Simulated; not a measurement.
# The crystal structure of RbLuSe₂

RbLuSe₂ in the trigonal space group R3̄m; a = 4.139 Å and c = 23.803 Å. The picture shows the structure after relaxing cell and atoms with r²SCAN.

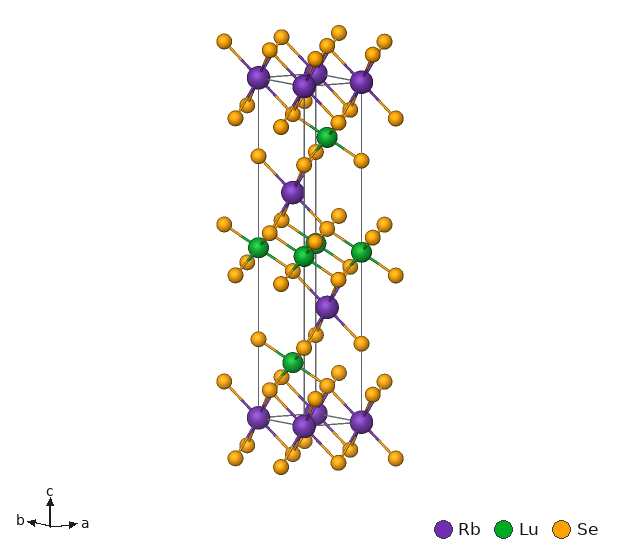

Thin lines mark the conventional cell. Atoms beyond the cell are drawn where they complete the neighbours of those inside.

**How many Se atoms surround each Rb, and how far away?** Six Se, 3.41 Å away.

**How many Se atoms surround each Lu, and how are they arranged?** Six Se, at the corners of an octahedron, 2.84 Å away.

The structure is taken as given: this run doesn't tell whether it is the form that the compound takes at room conditions.

The run (cell relaxation, r2SCAN, RbLuSe2, 4 atoms, k-mesh 8×8×8, cutoff 500 eV) took 5.3 min on 1 thread of Arm Neoverse N1, shared host.
